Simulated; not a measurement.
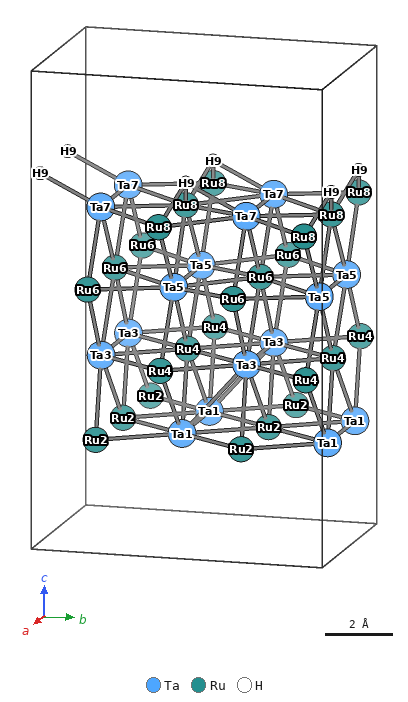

The structure (ball-and-stick view of the 2 × 2 repeat of the cell, with the vacuum cut short, seen slightly off an axis; atoms are numbered from 1 in the order of the input).

Run report: Ta$_{4}$Ru$_{4}$H, single-point calculation

- system: Ta$_{4}$Ru$_{4}$H (slab, 9 atoms in the cell)
- method: DFT, PBEsol, plane waves, PAW, Ueff = 6 eV on Ta d, no spin polarisation

The structure derives from an entry of the Crystallography Open Database. Figures and captions count atoms from 1; the log counts them from 0 in places.

## The input
```yaml
crystal:
  lattice:
    - [3.0234565505, 0.0, 0.0]
    - [0.0, 4.5403316697, 0.0]
    - [0.0, 0.0, 25.7667791362]
  atoms:
    - { symbol: Ta, position: [0.5, 0.943437386, 0.3298821306] }
    - { symbol: Ru, position: [0.0, 0.443437386, 0.3298821306] }
    - { symbol: Ta, position: [0.5, 0.386874772, 0.4174209352] }
    - { symbol: Ru, position: [0.0, 0.886874772, 0.4174209352] }
    - { symbol: Ta, position: [0.5, 0.88626461, 0.5042903982] }
    - { symbol: Ru, position: [0.0, 0.3880390069, 0.5090860899] }
    - { symbol: Ta, position: [0.5, 0.3846450145, 0.594831405] }
    - { symbol: Ru, position: [0.0, 0.875275512, 0.5892760274] }
    - { symbol: H, position: [0.5, -0.0317083296, 0.63048947] }
basis:
  ecutwfc: 420
kpoints:
  mp_grid: { grid: [3, 2, 1] }
hamiltonian:
  xc: pbesol
  hubbard: { sites: [{ species: Ta, l: d, u_eff: 6.0 }], double_counting: amf }
scf:
  occupations: { method: gaussian, width: 0.1 }
  lower_state_search: "off"
output:
  forces: true
  eigenvalues: true
efield:
  axis: 3
  dipole_correction: true
  ramp_width: 0.04
```

Hardware: 2 threads of Intel Xeon (Sapphire Rapids), 32 GiB of memory available, shared host.

Launched with:
```bash
dft run input.yaml --threads 2 --pin off --max-ram 5120MiB --backend cpu --events-out ev --progress --plain --runs-dir out
```

## Log
```
Ta: projections on atomic orbitals take those of the free atom [Kr 4d10 4f14] 5s2 5p6 5d3 6s2, of charge +0.00 (hamiltonian.pseudopotentials.projection_atoms); the dataset's partial waves leave at most 6.0e-5 of an orbital's norm unspanned inside its sphere
Ru: projections on atomic orbitals take those of the free atom [Ar 3d10] 4s2 4p6 4d7 5s1, of charge +0.00 (hamiltonian.pseudopotentials.projection_atoms); the dataset's partial waves leave at most 8.1e-6 of an orbital's norm unspanned inside its sphere
H: projections on atomic orbitals take those of the free atom 1s1, of charge +0.00 (hamiltonian.pseudopotentials.projection_atoms); the dataset's partial waves leave at most 1.2e-11 of an orbital's norm unspanned inside its sphere
Engine: dft, x86_64-unknown-linux-gnu
Pseudopotentials: kind: paw
Pseudopotential: Ta, paw, valence charge 13, recommended cutoff 420 eV (normal), Ta.paw
Pseudopotential: Ru, paw, valence charge 16, recommended cutoff 420 eV (normal), Ru.paw
Pseudopotential: H, paw, valence charge 1, recommended cutoff 420 eV (normal), H.paw
Functional definition: PBEsol
  exchange = pbesol_x
  correlation = pbesol_c
Crystal: 9 atoms, lattice volume = 353.713 Å³
Basis set: ecut = 420 eV, 6867 PW (Γ), exchange–correlation on 48×64×360 points (8 copies of the dense FFT grid, shifted against one another)
Bands: 71, of which v1, the nominal top of the filled ones, is band 59 counted from 1 (58 counted from 0)
Symmetry: 2 space group operations
Space group: Pm (ITA 6), of the structure as read, at distance tolerance 7.1e-5 Å
k-points: 4 of 6
Non-local potential: Ta, projectors of the file, l = 0: 3, l = 1: 2, l = 2: 2, l = 3: 1
Non-local potential: Ru, projectors of the file, l = 0: 3, l = 1: 2, l = 2: 2, l = 3: 1
Non-local potential: H, projectors of the file, l = 0: 2, l = 1: 1
PAW form: soft (Blöchl's): semilocal exchange-correlation on the pseudo side does not see the compensation charge
PAW frozen core: Ta, regenerated for the run's functional, and the local potential with it (the file was generated under x = pbe(κ = 0.804, μ = 0.2195149727645171), c = pbe(β = 0.06672455060314922))
PAW frozen core: Ru, regenerated for the run's functional, and the local potential with it (the file was generated under x = pbe(κ = 0.804, μ = 0.2195149727645171), c = pbe(β = 0.06672455060314922))
PAW one-centre angular grid: Ta, 590 points (default); XC on 64 Gauss nodes
PAW one-centre angular grid: Ru, 590 points (default); XC on 64 Gauss nodes
PAW one-centre angular grid: H, 110 points (default); XC on 64 Gauss nodes
Initial density: superposition of atomic densities (neutral atoms: chi_scale 0, normalization atom)
Initial wavefunctions: pseudopotential atomic-orbital guess
Functional: x = pbesol(κ = 0.804, μ = 0.12345679012345678), c = pbesol(β = 0.046)
SCF iter   1: F=—  HF=-62511.851836 eV  |F-HF|=—  |Δ(HF+E_count)|=         —  Δρ=6.90e-2  dr2=2.77e1  ethr=3.10e-3  p=-0.000 e·Å  D=-9.01e-7 V/Å  ΔV_dip=0.00 eV  dr2_dipole=1.32e-1  V_vac-E_F(+/−)=6.56/6.56 eV  ⟨swp⟩=8.2  Hψ=1309  notcnv=0
efield: sawtooth ramp at fractional position 0.9602 (placed from the atoms, in the widest stretch of the axis that holds none; the zero of the levels goes with the place), width 0.0400; the density the first Hamiltonian is built on has a dipole p = -0.000 e·Å; the dipole correction subtracts the counter field D = -9.01e-7 V/Å, which shifts the + side's vacuum level by +0.00 eV against the − side's; the planar-averaged density in the ramp window peaks in size at 1.9e-6 e/Å³
preconditioner: auto → LDOS  [insulator: Δε(μ)=0.122 eV  Ē_g=4.905 eV  σ=0.100 eV  W_gap=0.51  n_scr=62 (ndim 8)  ℏωp=14.4 eV  f_vac=0.569  D(μ)=7.37/eV (n_scr^D=36)  ε∞_Penn≈9.6  β→1.0]
SCF iter   2: F=—  HF=-62507.639677 eV  |F-HF|=—  |Δ(HF+E_count)|=    4.21e0  Δρ=4.17e-2  dr2=1.03e1  ethr=3.10e-3  p=0.130 e·Å  D=6.63e-2 V/Å  ΔV_dip=-1.71 eV  dr2_dipole=1.19e0  V_vac-E_F(+/−)=4.07/5.78 eV  ⟨swp⟩=3.8  Hψ=661  notcnv=0  defer=12
SCF iter   3: F=—  HF=-62507.361918 eV  |F-HF|=—  |Δ(HF+E_count)|=   2.78e-1  Δρ=1.60e-2  dr2=1.18e0  ethr=3.10e-3  p=0.061 e·Å  D=3.12e-2 V/Å  ΔV_dip=-0.80 eV  dr2_dipole=1.54e-2  V_vac-E_F(+/−)=4.35/5.15 eV  ⟨swp⟩=2.2  Hψ=538  notcnv=0  defer=12
SCF iter   4: F=—  HF=-62507.334465 eV  |F-HF|=—  |Δ(HF+E_count)|=   2.75e-2  Δρ=8.61e-3  dr2=2.45e-1  ethr=1.01e-3  p=0.049 e·Å  D=2.52e-2 V/Å  ΔV_dip=-0.65 eV  dr2_dipole=3.48e-3  V_vac-E_F(+/−)=4.02/4.67 eV  ⟨swp⟩=3.2  Hψ=438  notcnv=0  defer=12
SCF iter   5: F=—  HF=-62507.363413 eV  |F-HF|=—  |Δ(HF+E_count)|=   2.89e-2  Δρ=4.42e-3  dr2=5.95e-2  ethr=2.10e-4  p=0.042 e·Å  D=2.15e-2 V/Å  ΔV_dip=-0.55 eV  dr2_dipole=3.20e-4  V_vac-E_F(+/−)=4.04/4.59 eV  ⟨swp⟩=2.8  Hψ=450  notcnv=0  defer=16
SCF iter   6: F=—  HF=-62507.384268 eV  |F-HF|=—  |Δ(HF+E_count)|=   2.09e-2  Δρ=2.31e-3  dr2=1.55e-2  ethr=5.09e-5  p=0.038 e·Å  D=1.95e-2 V/Å  ΔV_dip=-0.50 eV  dr2_dipole=3.60e-8  V_vac-E_F(+/−)=4.07/4.57 eV  ⟨swp⟩=2.5  Hψ=485  notcnv=0  defer=16
SCF iter   7: F=—  HF=-62507.395769 eV  |F-HF|=—  |Δ(HF+E_count)|=   1.15e-2  Δρ=1.71e-3  dr2=1.29e-2  ethr=1.33e-5  p=0.036 e·Å  D=1.85e-2 V/Å  ΔV_dip=-0.48 eV  dr2_dipole=9.28e-4  V_vac-E_F(+/−)=4.10/4.58 eV  ⟨swp⟩=2.8  Hψ=453  notcnv=0  defer=16
SCF iter   8: F=—  HF=-62507.402323 eV  |F-HF|=—  |Δ(HF+E_count)|=   6.55e-3  Δρ=1.17e-3  dr2=5.58e-3  ethr=1.11e-5  p=0.032 e·Å  D=1.64e-2 V/Å  ΔV_dip=-0.42 eV  dr2_dipole=7.03e-5  V_vac-E_F(+/−)=4.16/4.58 eV  ⟨swp⟩=2.5  Hψ=490  notcnv=0  defer=16
SCF iter   9: F=—  HF=-62507.406302 eV  |F-HF|=—  |Δ(HF+E_count)|=   3.98e-3  Δρ=8.68e-4  dr2=4.54e-3  ethr=4.77e-6  p=0.027 e·Å  D=1.39e-2 V/Å  ΔV_dip=-0.36 eV  dr2_dipole=3.14e-4  V_vac-E_F(+/−)=4.21/4.57 eV  ⟨swp⟩=3.0  Hψ=575  notcnv=0  defer=16
SCF iter  10: F=—  HF=-62507.407113 eV  |F-HF|=—  |Δ(HF+E_count)|=   8.10e-4  Δρ=5.62e-4  dr2=1.57e-3  ethr=3.88e-6  p=0.023 e·Å  D=1.20e-2 V/Å  ΔV_dip=-0.31 eV  dr2_dipole=6.55e-6  V_vac-E_F(+/−)=4.26/4.57 eV  ⟨swp⟩=2.5  Hψ=492  notcnv=0  defer=16
SCF iter  11: F=—  HF=-62507.407316 eV  |F-HF|=—  |Δ(HF+E_count)|=   2.03e-4  Δρ=1.87e-4  dr2=2.05e-4  ethr=1.34e-6  p=0.023 e·Å  D=1.16e-2 V/Å  ΔV_dip=-0.30 eV  dr2_dipole=1.82e-5  V_vac-E_F(+/−)=4.27/4.57 eV  ⟨swp⟩=2.8  Hψ=414  notcnv=0  defer=15
SCF iter  12: F=—  HF=-62507.407414 eV  |F-HF|=—  |Δ(HF+E_count)|=   9.88e-5  Δρ=9.46e-5  dr2=4.43e-5  ethr=1.75e-7  p=0.022 e·Å  D=1.13e-2 V/Å  ΔV_dip=-0.29 eV  dr2_dipole=2.12e-6  V_vac-E_F(+/−)=4.27/4.56 eV  ⟨swp⟩=3.0  Hψ=539  notcnv=0  defer=15
SCF iter  13: F=—  HF=-62507.407655 eV  |F-HF|=—  |Δ(HF+E_count)|=   2.41e-4  Δρ=6.37e-5  dr2=1.67e-5  ethr=3.79e-8  p=0.022 e·Å  D=1.12e-2 V/Å  ΔV_dip=-0.29 eV  dr2_dipole=1.05e-7  V_vac-E_F(+/−)=4.28/4.56 eV  ⟨swp⟩=3.0  Hψ=491  notcnv=0  defer=16
SCF iter  14: F=—  HF=-62507.407662 eV  |F-HF|=—  |Δ(HF+E_count)|=   7.48e-6  Δρ=3.94e-5  dr2=8.67e-6  ethr=1.42e-8  p=0.022 e·Å  D=1.11e-2 V/Å  ΔV_dip=-0.29 eV  dr2_dipole=1.30e-6  V_vac-E_F(+/−)=4.28/4.56 eV  ⟨swp⟩=2.5  Hψ=516  notcnv=0  defer=16
SCF iter  15: F=—  HF=-62507.407666 eV  |F-HF|=—  |Δ(HF+E_count)|=   3.28e-6  Δρ=2.61e-5  dr2=3.04e-6  ethr=7.41e-9  p=0.022 e·Å  D=1.11e-2 V/Å  ΔV_dip=-0.29 eV  dr2_dipole=4.11e-7  V_vac-E_F(+/−)=4.28/4.56 eV  ⟨swp⟩=2.0  Hψ=377  notcnv=0  defer=16
SCF iter  16: F=—  HF=-62507.407667 eV  |F-HF|=—  |Δ(HF+E_count)|=   1.11e-6  Δρ=1.70e-5  dr2=1.15e-6  ethr=2.60e-9  p=0.022 e·Å  D=1.10e-2 V/Å  ΔV_dip=-0.28 eV  dr2_dipole=3.50e-8  V_vac-E_F(+/−)=4.28/4.56 eV  ⟨swp⟩=2.8  Hψ=528  notcnv=0  defer=16
SCF iter  17: F=—  HF=-62507.407667 eV  |F-HF|=—  |Δ(HF+E_count)|=   5.44e-7  Δρ=7.30e-6  dr2=1.66e-7  ethr=9.83e-10  p=0.022 e·Å  D=1.10e-2 V/Å  ΔV_dip=-0.28 eV  dr2_dipole=7.79e-9  V_vac-E_F(+/−)=4.28/4.56 eV  ⟨swp⟩=2.8  Hψ=444  notcnv=0  defer=16
SCF iter  18: F=-62507.407668 eV  HF=-62507.407668 eV  |F-HF|=1.13e-7  |Δ(HF+E_count)|=   3.30e-7  Δρ=3.25e-6  dr2=2.54e-8  ethr=8.55e-11  p=0.022 e·Å  D=1.10e-2 V/Å  ΔV_dip=-0.28 eV  dr2_dipole=4.01e-10  V_vac-E_F(+/−)=4.28/4.56 eV  ⟨swp⟩=15.2  Hψ=1411  notcnv=0
SCF 1 converged in 18 iterations: F = -62507.407668 eV  dr2 = 2.54e-8
  greatest PAW one-centre occupation: 1.000 electrons in one spin orbital (limit 2), on the Ta atom at site 4 (counted from 0), in its partial waves of l = 0
```

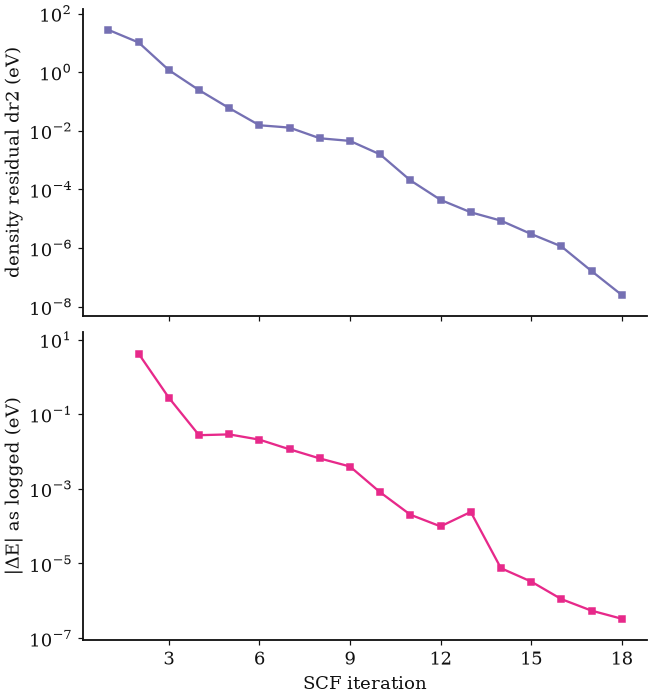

Convergence of the self-consistent field: density residual dr2 and size of the energy change against the SCF iteration. The residual falls at every step.

```
SCF converged after 18 iterations
Free energy (F): -62507.407668 eV
Harris-Foulkes:  -62507.407668 eV  (|F-HF|=1.13e-7)
Internal energy: -62507.369781 eV  (E = F + TS)
E sigma→0 (E₀):  -62507.388725 eV
Entropy (-TS):   -0.037886 eV (-4.210 meV/atom)
Fermi energy:    4.879548 eV
Dipole field:    D = 0.011057 V/Å  (p = 0.021614 e·Å, saw-weighted, corrected)
Work function:   Φ+ = 4.2794 eV   Φ− = 4.5643 eV
Levels:          The Fermi level and band energies are counted from a zero that moves with the ramp; work functions are not
--- Per-component energies (eV) ---
  E_band       = -2593.988842
  E_kinetic    = 3531.119422
  E_local      = -173373.124311  (includes V_loc(G=0)·N_el)
  E_nonlocal   = 1450.810111
  E_hartree    = 84464.085628
  E_xc         = -1630.712464
  E_vxc        = -1776.159259  (∫ρ·V_xc dr)
  E_hubbard    = -1.944460  (on-site DFT+U / exact-exchange correction)
  E_vhub       = -3.888921  (the Hubbard potential's part of the band-sum identity)
  E_paw        = -46688.678655  (= ΣΔE_a)
  E_vpaw       = -1351.490164  (= ΣTr[D̂ρ^β])
  E_aug_tail   = -0.001290  (compensation charges beyond the density's cutoff)
  E_efield     = 0.000119  (sawtooth field / dipole correction)
  E_vefield    = 0.574924  (∫n·V_field dr)
  E_ewald      = 69739.208347
  E_core_change = 1.867770  (= ΣΔE_core)
  E_smearing   = -0.037886  (= −TS)
  E_closure    = 0.000000  (closes the sum)
  Σ components = -62507.407668   (vs F -62507.407668, Δ=0.00e0)
DFT+U double counting: amf (around mean field; hamiltonian.hubbard.double_counting)
--- Forces (eV/Å), atoms counted from 1 ---
  atom   1  Ta     0.00000000    -0.56547477    -0.59734227
  atom   2  Ru     0.00000000    -0.02131814     2.23878417
  atom   3  Ta     0.00000000     0.61846851    -1.59573884
  atom   4  Ru     0.00000000    -0.17325028    -0.69492890
  atom   5  Ta     0.00000000    -0.02584480     0.10357829
  atom   6  Ru     0.00000000     0.08436772     0.33192890
  atom   7  Ta     0.00000000    -0.22706163    -0.34962192
  atom   8  Ru     0.00000000     0.72034468     0.84716358
  atom   9  H      0.00000000    -0.41022580    -0.28382036
  max |Σ_I F_I| component: 5.49e-6 eV/Å
--- Band table (eV) ---
  k-point 0: bands = ["-68.1599", "-68.0449", "-67.9610", "-67.3178", "-63.6321", "-63.4985", "-63.3146", "-63.2768", "-38.2535", "-38.2295", "-38.1312", "-38.1058", "-38.0425", "-38.0130", "-37.9655", "-37.9572", "-37.9528", "-37.4787", "-37.3369", "-37.1831", "-30.4094", "-30.3343", "-29.9220", "-29.8810", "-29.8469", "-29.8360", "-29.7880", "-29.7281", "-29.7184", "-29.6682", "-29.6266", "-29.5522", "-3.6970", "-2.8346", "-1.8423", "-1.0815", "-0.8729", "-0.6459", "-0.5245", "-0.3697", "0.2739", "0.6880", "1.4881", "1.7062", "1.7532", "1.9484", "2.0979", "2.4023", "2.5216", "2.6992", "2.8506", "2.9318", "3.2382", "3.5532", "3.8136", "4.1426", "4.2112", "4.5721", "5.1849", "5.2909", "5.3309", "5.4957", "5.7260", "6.1458", "6.3003", "6.7142", "6.7412", "7.0792", "7.3178", "7.3682", "7.5574"]
  k-point 1: bands = ["-68.1441", "-68.0322", "-67.9511", "-67.3214", "-63.6308", "-63.4974", "-63.3092", "-63.2734", "-38.2376", "-38.2229", "-38.1276", "-38.0944", "-38.0389", "-37.9977", "-37.9635", "-37.9586", "-37.9465", "-37.4539", "-37.3342", "-37.1837", "-30.4136", "-30.3454", "-29.9808", "-29.9151", "-29.8859", "-29.8540", "-29.8420", "-29.7355", "-29.7349", "-29.6418", "-29.6346", "-29.5599", "-2.1488", "-1.3474", "-1.1456", "-0.2634", "-0.1498", "0.3457", "0.3768", "0.7977", "0.8359", "1.2670", "1.3725", "1.7330", "1.9380", "2.2418", "2.2469", "2.3832", "2.6101", "2.7436", "2.8734", "3.1737", "3.1976", "3.4141", "3.4849", "3.6069", "3.7816", "3.9446", "3.9997", "4.0946", "4.1279", "4.1741", "4.6184", "4.8175", "5.3101", "5.4661", "5.8731", "6.0788", "6.3734", "6.4255", "6.4408"]
  k-point 2: bands = ["-68.1351", "-68.0249", "-67.9400", "-67.3086", "-63.6152", "-63.4815", "-63.2970", "-63.2590", "-38.2263", "-38.2105", "-38.1824", "-38.1149", "-38.1095", "-38.1070", "-38.0818", "-37.9934", "-37.9369", "-37.4609", "-37.3242", "-37.3153", "-30.3797", "-30.3060", "-30.2061", "-30.0992", "-29.9967", "-29.9279", "-29.9110", "-29.8796", "-29.8099", "-29.7837", "-29.7111", "-29.6355", "-1.8105", "-1.1172", "-0.1106", "0.3754", "0.5369", "0.5881", "0.7507", "0.8669", "1.0621", "1.1100", "1.2140", "1.3892", "1.4244", "1.5482", "1.8606", "2.0129", "2.0692", "2.1946", "2.4167", "2.6305", "2.7726", "2.9498", "3.1246", "3.4870", "3.7454", "3.8677", "4.9818", "5.1783", "5.2436", "5.5515", "5.7204", "5.9814", "6.0201", "6.2955", "6.5117", "6.9476", "7.2203", "7.4694", "7.5929"]
  k-point 3: bands = ["-68.1274", "-68.0157", "-67.9467", "-67.3217", "-63.6140", "-63.4795", "-63.2936", "-63.2575", "-38.2354", "-38.2161", "-38.1843", "-38.1147", "-38.1109", "-38.1100", "-38.0853", "-37.9867", "-37.9317", "-37.4533", "-37.3263", "-37.3191", "-30.3787", "-30.3066", "-30.1850", "-30.0780", "-29.9755", "-29.9149", "-29.8911", "-29.8574", "-29.8270", "-29.7824", "-29.7084", "-29.6134", "-1.4224", "-0.6271", "-0.5407", "-0.4462", "-0.3778", "0.2048", "0.2484", "0.5076", "0.5566", "0.7879", "0.9850", "1.1104", "1.1744", "1.4386", "1.5483", "1.8221", "2.0743", "2.3429", "2.5919", "2.6511", "2.8437", "3.7172", "3.9022", "4.0487", "4.8879", "4.9849", "5.3033", "5.5402", "5.8556", "6.2401", "6.4172", "6.5242", "6.6648", "6.8375", "6.9582", "7.1675", "7.4740", "7.6467", "7.8397"]
Occupation matrices written to [file]
```

## Key numbers

```json
{"quantity": "outcome", "value": "converged"}
{"quantity": "electrons treated", "value": "117"}
{"quantity": "free energy", "value": "−62507.4077 eV"}
{"quantity": "Fermi energy", "value": "4.880 eV"}
{"quantity": "gap on the k-point mesh", "value": "none (metallic)"}
{"quantity": "largest force (length of the vector)", "value": "2.239 eV/Å"}
{"quantity": "wall time", "value": "6.9 s (CPU time 13 s)"}
{"quantity": "peak memory", "value": "0.7 GiB"}
```

## Notes

Settings chosen away from the usual ones: scf.lower_state_search set to off; hamiltonian.hubbard set to {"sites": [{"species": "Ta", "l": "d", "u_eff": 6.0}], "double_counting": "amf"}; kpoints.mp_grid.grid set to [3, 2, 1] (from [10, 7, 1]). These settings are looser than, or depart from, a standard set-up, so the numbers are not reference values for this system. Spin–orbit coupling is left out, which matters for Ta.
